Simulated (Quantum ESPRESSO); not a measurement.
# Energy-loss spectra of BP at finite momentum, part 2 of 2

What would EELS show for BP at finite q?

Quantum ESPRESSO 7.5; DFT, PBE, plane waves with norm-conserving potentials (PseudoDojo), scalar-relativistic, Liouville-Lanczos linear response at finite momentum transfer.

So far. Step 2 (Ground state): There is a gap, 1.28 eV on this mesh (points off the mesh can give less).

## Step 4: Loss function, TDDFT (continued)

|q| = 0.30 Å⁻¹. The momentum lies along (1.00, 0.00, 0.00); sum at mesh points, not converged in k. Loss function −Im 1/ε(q,E), q = 0.30 Å⁻¹ against energy loss; read off at these points:

| energy loss (eV) | loss function −Im 1/ε(q,E), q = 0.30 Å⁻¹ |
| --- | --- |
| 0.00 | 0 |
| 2.50 | 0.00391 |
| 5.00 | 0.0106 |
| 7.50 | 0.0789 |
| 10.00 | 0.145 |
| 12.50 | 0.262 |
| 15.00 | 0.537 |
| 17.50 | 1.03 |
| 20.00 | 1.83 |
| 22.50 | 4.19 |
| 22.88 | 4.36 |
| 25.00 | 1.86 |
| 27.50 | 0.563 |
| 30.00 | 0.275 |
| 32.50 | 0.182 |
| 35.00 | 0.143 |
| 37.50 | 0.117 |
| 40.00 | 0.0908 |

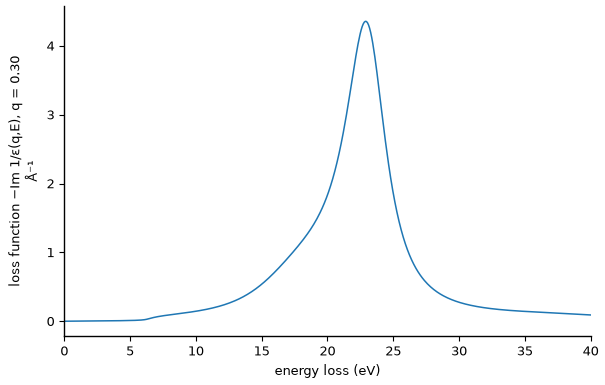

Loss function −Im 1/ε(q,E), q = 0.30 Å⁻¹, plotted against energy loss.

The loss function −Im 1/ε(q,E), q = 0.30 Å⁻¹ has its highest peak at 22.9 eV.

## Step 5: Loss function, RPA

The inverse dielectric function at finite momentum is what electrons and inelastic X-rays measure.

The input, eels.in:

```
&lr_input
  prefix = 'x'
  outdir = './tmp'
  restart = .false.
/
&lr_control
  calculator = 'lanczos'
  itermax = 300
  q1 = 0.15321
  q2 = 0.0
  q3 = 0.0
  approximation = 'RPA_with_CLFE'
  pseudo_hermitian = .true.
/
```

The input, spectrum.in:

```
&lr_input
  prefix = 'x'
  outdir = './tmp'
  eels = .true.
  itermax0 = 300
  itermax = 20000
  extrapolation = 'osc'
  epsil = 0.02205
  units = 1
  start = 0.0
  end = 40
  increment = 0.08
/
```

The run is started by

```bash
$ mpirun -n 4 turbo_eels.x -nk 4 -in eels.in
$ turbo_spectrum.x -in spectrum.in
```

The log of the run:

```text
[banner, memory and clock lines left out]

     IMPORTANT: XC functional enforced from input :
     Exchange-correlation= PBE
                           (   1   4   3   4   0   0   0)
     Any further DFT definition will be discarded

     G-vector sticks info

     I. Timrov, N. Vast, R. Gebauer, and S. Baroni,
     Electron energy loss and inelastic x-ray scattering cross sections
     from time-dependent density-functional perturbation theory
     Phys. Rev. B 88, 064301 (2013); ibid. 91, 139901 (2015).

     I. Timrov, N. Vast, R. Gebauer, and S. Baroni,
[...]
Lanczos iteration:    299
     alpha(00000299)=  0.000000
     beta (00000299)= 34.634677
     gamma(00000299)= 34.634677
     z1=       1  0.000000000000000E+00  0.000000000000000E+00

     Lanczos iteration:    300
     alpha(00000300)=  0.000000
     beta (00000300)= 35.186165
     gamma(00000300)= 35.186165
     z1=       1 -0.188735234053760E-02  0.196059328169164E-14
     End of Lanczos iterations

     Finished linear response calculation...

                                        0.00s GPU  (     150 calls)
                                        0.00s GPU  (    6150 calls)

     US routines

     EELS routines
                                        0.00s GPU  (     150 calls)
```

Wall time 73 s (4 MPI ranks of Arm Neoverse V2, shared host); peak memory 0.1 GiB; 4.8 min of CPU time.

Read-outs, printed or worked out from the files:

```
f-sum rule violated by                                    : 17.05 %
centre of weight of the strongest loss peak in the window : 22.95 eV
```

The loss function −Im 1/ε(q,E), q = 0.30 Å⁻¹ has structure finer than the step of the table below, so its rows give means over 5 eV, whole bins alone (the curve runs from 0 to 40 eV). Peaks (eV: height): 23.2: 3.67.

|q| = 0.30 Å⁻¹. The momentum lies along (1.00, 0.00, 0.00); sum at mesh points, not converged in k. Table of loss function −Im 1/ε(q,E), q = 0.30 Å⁻¹ by energy loss; means over each step:

| energy loss (eV) | loss function −Im 1/ε(q,E), q = 0.30 Å⁻¹ |
| --- | --- |
| 5 | 0.0217 |
| 10 | 0.160 |
| 15 | 0.593 |
| 20 | 1.99 |
| 25 | 2.23 |
| 30 | 0.331 |
| 35 | 0.146 |

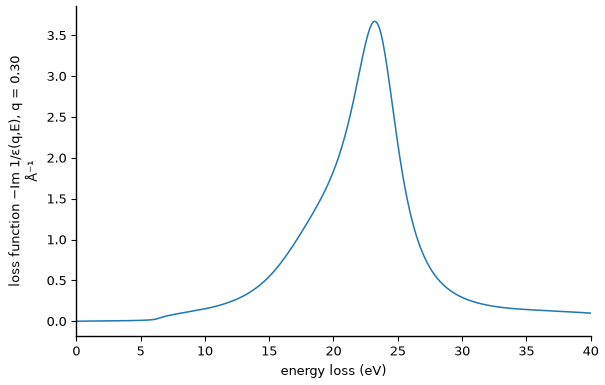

Loss function −Im 1/ε(q,E), q = 0.30 Å⁻¹ against energy loss.

The centre of weight of the strongest loss peak goes from 22.8 to 23.0 eV, at about the same cost.

## Step 6: Outcome

```
centre of weight of the strongest loss peak in the window (loss function, TDDFT, q = 0.30 per Å) : 22.8 eV
centre of weight of the strongest loss peak in the window (loss function, RPA, q = 0.30 per Å)   : 23.0 eV
```

The centre of weight of the loss peak changes by under 1 % in “loss function, RPA”. At q = 0.30 Å⁻¹ the loss function has distinct maxima near 22.9 eV. Heights and fine structure depend on the k-mesh and the broadening typed, and on the length of the Lanczos chain. The window ends at 40 eV, and stronger loss can lie above it. Excitons are missing, and the PBE gap shifts the onset of loss.

[Machine, clock, banner and «Message from routine» lines are left out of the logs.]

[Logs are printed without paths, hosts, clocks, repeated set-up lines and the standing remarks that a program may print on its own settings, such as how far it seeks lower states.]

[Hosts, paths, dates, database ids (printed as entryN), source tags and the programs' standing remarks are cut or masked in the printed files.]
